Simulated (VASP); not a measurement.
# MnS: cell size against the level of theory, part 3 of 4

Aim: relax MnS at several levels and hold each cell against experiment. LASPH is on for some levels and off for others; the table marks which. The start is a cell from a database of measured crystal structures.

VASP 6.6.1, plane waves and PAW; the level of theory is named at each step.

Still holding for the runs below: The cell holds one magnetic atom, so no antiferromagnetic order fits into it. Experiment finds antiferromagnetic order in this phase (below 150 K, arxiv:1108.4537), so this ferromagnetic run describes another state. The k-mesh is coarse for a metal.

So far. Step 3 (Relaxation with PBEsol): It ends at 15.18 Å³/atom, -14.1 % from the start, with -0.10 GPa left. The conventional cell has a = 4.952 Å. The largest moment is 3.83 μB. That is far more than a functional's usual error. Step 4 (Relaxation with PBE): It ends at 16.75 Å³/atom, -5.2 % from the start, with -0.01 GPa left. The conventional cell has a = 5.117 Å. Against its usual tendency, PBE gives a cell smaller than the listed one. The largest moment is 4.16 μB.

The database entry behind the starting cell differs from later determinations by our own check (an axis about 0.2 % short against later determinations), so it need not match the best structure at ambient conditions.

## (5) Relaxation with r2SCAN

This step: r2SCAN, spin-polarised from a ferromagnetic start (one magnetic atom a cell); plane waves and PAW (Mn_pv, S) (VASP 6.6.1).

r2SCAN adds the kinetic-energy density, costs more than a GGA and is run with LASPH.

The input, INCAR:

```
SYSTEM = MnS
PREC = Accurate
ENCUT = 520
EDIFF = 1E-06
NELM = 100
ISMEAR = -1
SIGMA = 0.05
LREAL = .FALSE.
ALGO = Normal
METAGGA = R2SCAN
LASPH = .TRUE.
NBANDS = 16
ISPIN = 2
MAGMOM = 4 0
LMAXMIX = 4
LORBIT = 11
LWAVE = .FALSE.
LCHARG = .FALSE.
KPAR = 2
IBRION = 2
NSW = 60
ISIF = 3
EDIFFG = -0.01
```

The input, POSCAR:

```
MnS
1.0
    0.0000000000      2.6045000000      2.6045000000
    2.6045000000      0.0000000000      2.6045000000
    2.6045000000      2.6045000000      0.0000000000
Mn S
1 1
Direct
    0.0000000000      0.0000000000      0.0000000000
    0.5000000000      0.5000000000      0.5000000000
```

The input, KPOINTS:

```
Automatic mesh
0
Gamma
7 7 7
0 0 0
```

PAW data sets: Mn_pv and S (PBE family, release 64).

Launch:

```bash
mpirun -np 2 vasp_std
```

Log:

```text
[banner, memory and clock lines left out]
running    2 mpi-ranks, on    1 nodes
[...]
[... a notice as in an earlier step ...]

 LDA part: xc-table for (None), standard interpolation
 POSCAR, INCAR and KPOINTS ok, starting setup
[...]
entering main loop
       N       E                     dE             d eps       ncg     rms          rms(c)
DAV:   1     0.136468997881E+03    0.13647E+03   -0.11027E+04  1296   0.127E+03
DAV:   2    -0.226759929847E+02   -0.15914E+03   -0.15158E+03  1472   0.340E+02
DAV:   3    -0.290510544574E+02   -0.63751E+01   -0.63507E+01  1536   0.752E+01
DAV:   4    -0.291287079056E+02   -0.77653E-01   -0.77642E-01  1536   0.844E+00
[...]
DAV:  15    -0.248768320277E+02   -0.10833E-05   -0.29597E-06  1336   0.148E-02    0.549E-03
DAV:  16    -0.248768341180E+02   -0.20903E-05   -0.34360E-07   640   0.457E-03    0.145E-03
DAV:  17    -0.248768339853E+02    0.13276E-06   -0.26061E-08   640   0.170E-03
   1 F= -.24876834E+02 E0= -.24875508E+02  d E =-.248768E+02  mag=     4.9666
[...]
N       E                     dE             d eps       ncg     rms          rms(c)
DAV:   1    -0.248808748156E+02   -0.40407E-02   -0.72726E-02  1280   0.392E+00    0.654E-01
DAV:   2    -0.248769915202E+02    0.38833E-02   -0.10048E-02  1280   0.168E+00    0.576E-01
DAV:   3    -0.248769471484E+02    0.44372E-04   -0.11292E-03  1328   0.316E-01    0.153E-01
DAV:   4    -0.248768465676E+02    0.10058E-03   -0.12056E-04  1432   0.984E-02    0.848E-02
DAV:   5    -0.248768535818E+02   -0.70142E-05   -0.59104E-05  1384   0.528E-02    0.401E-02
DAV:   6    -0.248768416531E+02    0.11929E-04   -0.18641E-05  1416   0.554E-02    0.296E-02
DAV:   7    -0.248768595329E+02   -0.17880E-04   -0.60044E-06  1368   0.292E-02    0.407E-03
DAV:   8    -0.248768612673E+02   -0.17344E-05   -0.23321E-07   672   0.503E-03    0.204E-03
DAV:   9    -0.248768612297E+02    0.37570E-07   -0.10638E-07   640   0.305E-03
   2 F= -.24876861E+02 E0= -.24875535E+02  d E =-.272445E-04  mag=     4.9681
 trial-energy change:   -0.000027  1 .order   -0.000084   -0.000245    0.000078
 step:   0.4971(harm=  0.7586)  dis= 0.00000  next Energy=   -24.876888 (dE=-0.540E-04)
 reached required accuracy - stopping structural energy minimisation
```

Elapsed: 1.9 min, on 2 MPI ranks of Intel Xeon Platinum 8259CL at 2.50GHz (Skylake/Cascade Lake), shared host; peak memory 0.35 GiB; 3.7 min of CPU time.

Parts of OUTCAR (step 5):

```text
  Total       -0.0185240     -0.0185240     -0.0185240      0.0000000      0.0000000     -0.0000000
  in kB       -0.8363988     -0.8363988     -0.8363988      0.0000000      0.0000000     -0.0000000
  external PRESSURE =      -0.8363988 kB  Pullay stress =       0.0000000 kB

 POSITION                                       TOTAL-FORCE (eV/Angst)
 -----------------------------------------------------------------------------------
     -0.00000      2.60816      2.60816         0.000000      0.000000     -0.000000
      2.60816      2.60816      2.60816        -0.000000     -0.000000      0.000000
 -----------------------------------------------------------------------------------
    total drift:                               -0.000000     -0.000000      0.000000

  FREE ENERGIE OF THE ION-ELECTRON SYSTEM (eV)
  ---------------------------------------------------
  free  energy   TOTEN  =       -24.8768612297 eV

  energy  without entropy=      -24.8742092724  energy(sigma->0) =      -24.87553525

 magnetization (x)
# of ion       s       p       d       tot
------------------------------------------
    1        0.050   0.037   4.404   4.492
    2        0.029   0.105   0.000   0.134
--------------------------------------------------
tot          0.080   0.142   4.404   4.626

[... 2 parts as in an earlier step ...]

[... 2 further parts left out ...]
[key lines of the parts left out:]
E-fermi :   6.6130
```

The steps of the relaxation:

```csv
step,energy less that of the first step (eV),largest force (eV/Å),pressure (GPa),volume (Å³)
1,0.0000,0.0000,0.26,35.33
2,0.0000,0.0000,-0.08,35.48
```

```csv
"conventional cell, symmetrised",before,after,change
a (Å),5.209,5.216,+0.1 %
b (Å),5.209,5.216,+0.1 %
c (Å),5.209,5.216,+0.1 %
volume (Å³/atom),17.67,17.74,+0.4 %
```

The relaxed structure:

```xyz
2
Lattice="0.0000 2.6082 2.6082 2.6082 0.0000 2.6082 2.6082 2.6082 0.0000" Properties=species:S:1:pos:R:3 pbc="T T T"
Mn    0.0000    0.0000    0.0000
S     2.6082    2.6082    2.6082
```

Spin moment in the PAW sphere by atom:

```csv
atom,spin moment in the PAW sphere (μB)
Mn1,4.49
S2,0.13
```

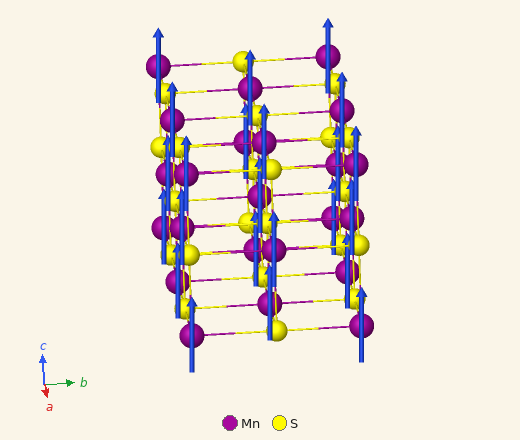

Spin moment in the PAW sphere as arrows, the longest 4.49 μB. Up and down stand for the sign. Arrows give size and sign along the axis of quantisation, drawn up and down the page. 2×1×1 conventional cells are drawn. Some periodic images of atoms are drawn too.

It ends at 17.74 Å³/atom, +0.4 % from the start, with -0.08 GPa left. The conventional cell has a = 5.216 Å. The largest moment is 4.49 μB.

## (6) Relaxation with PBE + D3(BJ)

This step: PBE with D3(BJ), spin-polarised from a ferromagnetic start (one magnetic atom a cell); plane waves and PAW (Mn_pv, S) (VASP 6.6.1).

A dispersion term adds the long-range attraction that semilocal functionals lack. D3 with Becke-Johnson damping keeps a finite attraction at short range.

Edit INCAR of step 5 so:

```diff
@@ -9,4 +9,4 @@
 ALGO = Normal
-METAGGA = R2SCAN
-LASPH = .TRUE.
+GGA = PE
+IVDW = 12
 NBANDS = 16
```

POSCAR is that of step 5.

KPOINTS is that of step 5.

Launch:

```bash
mpirun -np 2 vasp_std
```

Log:

```text
[... set-up lines as in an earlier step ...]
 entering main loop
       N       E                     dE             d eps       ncg     rms          rms(c)
[... 15 cycles as in an earlier step ...]
   1 F= -.14894169E+02 E0= -.14891372E+02  d E =-.148942E+02  mag=     4.6926
[...]
2 F= -.14986464E+02 E0= -.14981290E+02  d E =-.922954E-01  mag=     4.3935
[...]
3 F= -.14982771E+02 E0= -.14977828E+02  d E =-.886023E-01  mag=     4.4829
[...]
4 F= -.14985022E+02 E0= -.14979912E+02  d E =-.908535E-01  mag=     4.4557
[...]
5 F= -.14987250E+02 E0= -.14982106E+02  d E =-.930812E-01  mag=     4.4232
[...]
6 F= -.14987800E+02 E0= -.14982653E+02  d E =-.936318E-01  mag=     4.4081
[...]
7 F= -.14987800E+02 E0= -.14982653E+02  d E =0.988956E-08  mag=     4.4079
 trial-energy change:    0.000000  1 .order   -0.000000   -0.000001   -0.000000
 step:   1.3292(harm=  1.3292)  dis= 0.00000  next Energy=   -14.987801 (dE=-0.528E-06)
 reached required accuracy - stopping structural energy minimisation
```

It took 69 s on 2 MPI ranks; peak memory 0.36 GiB; 2.3 min of CPU time.

OUTCAR, selected parts (step 6):

```text
 Edisp (eV)   -0.91269

 Edisp (eV)   -0.91271

  Total      -0.00648    -0.00648    -0.00648     0.00000     0.00000     0.00000
  in kB      -0.32800    -0.32800    -0.32800     0.00000     0.00000     0.00000
  external pressure =       -0.33 kB  Pullay stress =        0.00 kB

 POSITION                                       TOTAL-FORCE (eV/Angst)
 -----------------------------------------------------------------------------------
      0.00000      0.00000      0.00000         0.000000      0.000000      0.000000
      2.51107      2.51107      2.51107         0.000000     -0.000000     -0.000000
 -----------------------------------------------------------------------------------
    total drift:                                0.000000      0.000000      0.000000

  FREE ENERGIE OF THE ION-ELECTRON SYSTEM (eV)
  ---------------------------------------------------
  free  energy   TOTEN  =       -14.9878003906 eV

  energy  without entropy=      -14.9775048567  energy(sigma->0) =      -14.98265262

 magnetization (x)
# of ion       s       p       d       tot
------------------------------------------
    1        0.054   0.044   3.928   4.026
    2        0.028   0.057   0.000   0.085
--------------------------------------------------
tot          0.082   0.101   3.928   4.111

[... 2 parts as in an earlier step ...]

[... 2 further parts left out ...]
[key lines of the parts left out:]
E-fermi :   7.8789
```

It ends at 15.83 Å³/atom, -10.4 % from the start, with -0.03 GPa left. The conventional cell has a = 5.022 Å. The largest moment is 4.03 μB. Against plain PBE, the dispersion term moves a by -1.9 %.

## (7) Relaxation with r2SCAN + rVV10

This step: r2SCAN with rVV10, spin-polarised from a ferromagnetic start (one magnetic atom a cell); plane waves and PAW (Mn_pv, S) (VASP 6.6.1).

LUSE_VDW switches on a nonlocal correlation term for dispersion.

Edit INCAR of step 6 so:

```diff
@@ -9,4 +9,8 @@
 ALGO = Normal
-GGA = PE
-IVDW = 12
+METAGGA = R2SCAN
+LUSE_VDW = .TRUE.
+IVDW_NL = 2
+BPARAM = 11.95
+CPARAM = 0.0093
+LASPH = .TRUE.
 NBANDS = 16
```

POSCAR is that of step 6.

KPOINTS is that of step 6.

Launch:

```bash
mpirun -np 2 vasp_std
```

Log:

```text
[banner, memory and clock lines left out]
running    2 mpi-ranks, on    1 nodes
[...]
|                                                                             |
|               ----> ADVICE to this user running VASP <----                  |
|                                                                             |
|     You have switched on vdW-DFT.                                           |
|     This routine was written and supplied by Jiri Klimes. We recommend      |
|     that you carefully read and cite the following publications:            |
|       J. Klimes, D.R. Bowler, A. Michelides                                 |
|          J. Phys.: Cond Matt. 22 022201 (2010)                              |
|       J. Klimes, D.R. Bowler, A. Michelides                                 |
|          Phys. Rev. B. 83, 195131 (2011)                                    |
|     and references therein.                                                 |
|                                                                             |

[...]
DAV:   5    -0.244093096954E+02   -0.91698E-05   -0.19363E-05  1384   0.300E-02    0.223E-02
Total rVV10 correction in eV:      0.4659071    19.8246720
Total rVV10 correction in eV:      0.4659071    19.8246720
DAV:   6    -0.244093060490E+02    0.36464E-05   -0.58588E-06  1416   0.308E-02    0.166E-02
Total rVV10 correction in eV:      0.4658833    19.8246720
Total rVV10 correction in eV:      0.4658833    19.8246720
DAV:   7    -0.244093160462E+02   -0.99972E-05   -0.18623E-06  1216   0.161E-02    0.239E-03
Total rVV10 correction in eV:      0.4658835    19.8246720
Total rVV10 correction in eV:      0.4658835    19.8246720
DAV:   8    -0.244093170884E+02   -0.10422E-05   -0.80677E-08   640   0.291E-03    0.117E-03
Total rVV10 correction in eV:      0.4658845    19.8246720
Total rVV10 correction in eV:      0.4658845    19.8246720
DAV:   9    -0.244093171500E+02   -0.61563E-07   -0.33212E-08   640   0.170E-03
Total rVV10 correction in eV:      0.4658831    19.8246720
Total rVV10 correction in eV:      0.4658831    19.8246720
Total rVV10 correction in eV:      0.4658830    19.8246720
Total rVV10 correction in eV:      0.4658830    19.8246720
   3 F= -.24409317E+02 E0= -.24407932E+02  d E =-.792820E-03  mag=     4.9639
[...]
reached required accuracy - stopping structural energy minimisation
```

It took 4.5 min on 2 MPI ranks; peak memory 0.55 GiB.

Parts of OUTCAR (step 7):

```text
  Total        0.0165996      0.0165996      0.0165996      0.0000000      0.0000000      0.0000000
  in kB        0.7595293      0.7595293      0.7595293      0.0000000      0.0000000      0.0000000
  external PRESSURE =       0.7595293 kB  Pullay stress =       0.0000000 kB

 POSITION                                       TOTAL-FORCE (eV/Angst)
 -----------------------------------------------------------------------------------
      0.00000      0.00000      0.00000         0.000000      0.000000      0.000000
      2.59664      2.59664      2.59664        -0.000000     -0.000000     -0.000000
 -----------------------------------------------------------------------------------
    total drift:                               -0.000000      0.000000      0.000000

  FREE ENERGIE OF THE ION-ELECTRON SYSTEM (eV)
  ---------------------------------------------------
  free  energy   TOTEN  =       -24.4093171500 eV

  energy  without entropy=      -24.4065466058  energy(sigma->0) =      -24.40793188

 magnetization (x)
# of ion       s       p       d       tot
------------------------------------------
    1        0.051   0.038   4.394   4.483
    2        0.030   0.107   0.000   0.137
--------------------------------------------------
tot          0.081   0.145   4.394   4.620

[... 2 parts as in an earlier step ...]

[... 2 further parts left out ...]
[key lines of the parts left out:]
E-fermi :   6.7972
```

Spin moment in the PAW sphere by atom:

```csv
atom,spin moment in the PAW sphere (μB)
Mn1,4.48
S2,0.14
```

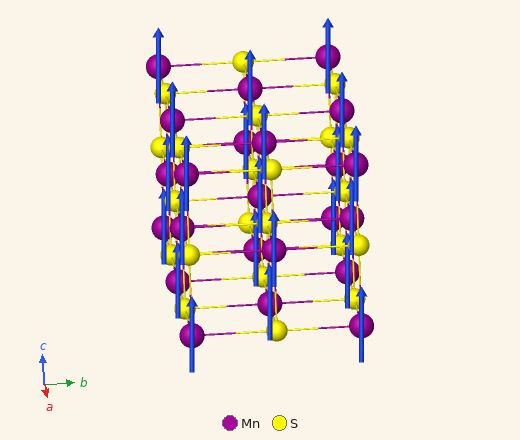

Spin moment in the PAW sphere as arrows, the longest 4.48 μB. Up and down stand for the sign. Arrows give size and sign along the axis of quantisation, drawn up and down the page. 2×1×1 conventional cells are drawn. Some periodic images of atoms are drawn too.

It ends at 17.51 Å³/atom, -0.9 % from the start, with 0.08 GPa left. The conventional cell has a = 5.193 Å. The largest moment is 4.48 μB. Against plain r2SCAN, the dispersion term moves a by -0.4 %.

## (8) Relaxation with revPBE + D3(BJ)

This step: revPBE with D3(BJ), spin-polarised from a ferromagnetic start (one magnetic atom a cell); plane waves and PAW (Mn_pv, S) (VASP 6.6.1).

revPBE by itself binds more weakly than PBE and expands cells; dispersion terms fitted to it are the larger for that.

Edit INCAR of step 7 so:

```diff
@@ -9,8 +9,4 @@
 ALGO = Normal
-METAGGA = R2SCAN
-LUSE_VDW = .TRUE.
-IVDW_NL = 2
-BPARAM = 11.95
-CPARAM = 0.0093
-LASPH = .TRUE.
+GGA = RE
+IVDW = 12
 NBANDS = 16
```

POSCAR is that of step 7.

KPOINTS is that of step 7.

Launch:

```bash
mpirun -np 2 vasp_std
```

Log:

```text
[... set-up lines as in an earlier step ...]
 entering main loop
       N       E                     dE             d eps       ncg     rms          rms(c)
DAV:   1     0.145257504833E+03    0.14526E+03   -0.10809E+04  1296   0.124E+03
DAV:   2    -0.838582453532E+01   -0.15364E+03   -0.14613E+03  1464   0.329E+02
DAV:   3    -0.145452896868E+02   -0.61595E+01   -0.61334E+01  1568   0.723E+01
DAV:   4    -0.146197169361E+02   -0.74427E-01   -0.74416E-01  1520   0.816E+00
[...]
DAV:  14    -0.135489855990E+02   -0.10866E-04   -0.16764E-05  1360   0.412E-02    0.120E-02
DAV:  15    -0.135489866472E+02   -0.10482E-05   -0.14013E-06  1168   0.112E-02    0.354E-03
DAV:  16    -0.135489866421E+02    0.51364E-08   -0.47892E-08   640   0.209E-03
   1 F= -.15137247E+02 E0= -.15134884E+02  d E =-.151372E+02  mag=     4.7214
[... from here on, the cycles between the ionic steps are left out ...]
   2 F= -.14735788E+02 E0= -.14730681E+02  d E =0.401459E+00  mag=     4.3775
   3 F= -.15190236E+02 E0= -.15187118E+02  d E =-.529885E-01  mag=     4.6629
   4 F= -.15216489E+02 E0= -.15213092E+02  d E =-.792422E-01  mag=     4.6168
   5 F= -.15251505E+02 E0= -.15247408E+02  d E =-.114258E+00  mag=     4.5349
   6 F= -.15257705E+02 E0= -.15252698E+02  d E =-.120458E+00  mag=     4.4581
   7 F= -.15255098E+02 E0= -.15250656E+02  d E =-.117851E+00  mag=     4.5165
   8 F= -.15258519E+02 E0= -.15253707E+02  d E =-.121272E+00  mag=     4.4894
   9 F= -.15259442E+02 E0= -.15254506E+02  d E =-.122195E+00  mag=     4.4741
  10 F= -.15259448E+02 E0= -.15254507E+02  d E =-.579667E-05  mag=     4.4733
  11 F= -.15259449E+02 E0= -.15254504E+02  d E =-.690056E-05  mag=     4.4726
[...]
reached required accuracy - stopping structural energy minimisation
```

Wall time 1.8 min (2 MPI ranks); peak memory 0.37 GiB.

Parts of OUTCAR (step 8):

```text
 Edisp (eV)   -1.77652

 Edisp (eV)   -1.77667

  Total      -0.00025    -0.00025    -0.00025     0.00000     0.00000     0.00000
  in kB      -0.01257    -0.01257    -0.01257     0.00000     0.00000     0.00000
  external pressure =       -0.01 kB  Pullay stress =        0.00 kB

 POSITION                                       TOTAL-FORCE (eV/Angst)
 -----------------------------------------------------------------------------------
      0.00000      0.00000      0.00000         0.000000      0.000000      0.000000
      2.51086      2.51086      2.51086        -0.000000     -0.000000     -0.000000
 -----------------------------------------------------------------------------------
    total drift:                                0.000000      0.000000      0.000000

  FREE ENERGIE OF THE ION-ELECTRON SYSTEM (eV)
  ---------------------------------------------------
  free  energy   TOTEN  =       -15.2594492480 eV

  energy  without entropy=      -15.2495593256  energy(sigma->0) =      -15.25450429

 magnetization (x)
# of ion       s       p       d       tot
------------------------------------------
    1        0.054   0.045   3.979   4.078
    2        0.028   0.061   0.000   0.089
--------------------------------------------------
tot          0.082   0.106   3.979   4.167

[... 2 parts as in an earlier step ...]

[... 2 further parts left out ...]
[key lines of the parts left out:]
E-fermi :   7.9828
```

Spin moment in the PAW sphere by atom:

```csv
atom,spin moment in the PAW sphere (μB)
Mn1,4.08
S2,0.09
```

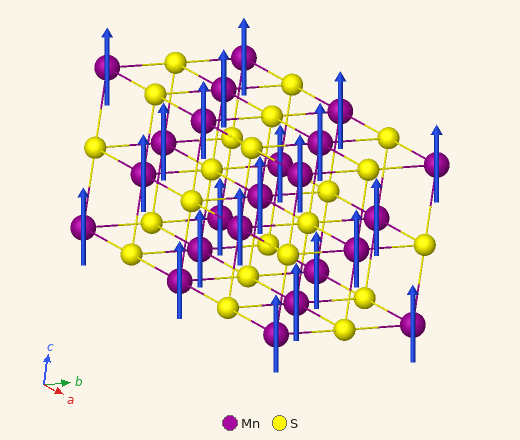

Spin moment in the PAW sphere as arrows, the longest 4.08 μB. Up and down stand for the sign. Arrows give size and sign along the axis of quantisation, drawn up and down the page. 2×1×1 conventional cells are drawn. Some periodic images of atoms are drawn too.

It ends at 15.83 Å³/atom, -10.4 % from the start, with 0.00 GPa left. The conventional cell has a = 5.022 Å. The largest moment is 4.08 μB.

(Continued in part 4 of 4.)

[Lines on the potential files, build, host, timing and source positions are cut from VASP's logs without a mark.]

[Logs are printed without paths, hosts, clocks, repeated set-up lines and the standing remarks that a program may print on its own settings, such as how far it seeks lower states.]

[Hosts, paths, dates, database ids (printed as entryN), source tags and the programs' standing remarks are cut or masked in the printed files.]

[A measured line is paired with the nearest computed mode of its activity, which favours agreement.]

[In band tables of VASP the shares of atoms and orbitals are scaled to a sum of 1 inside the atoms' spheres.]
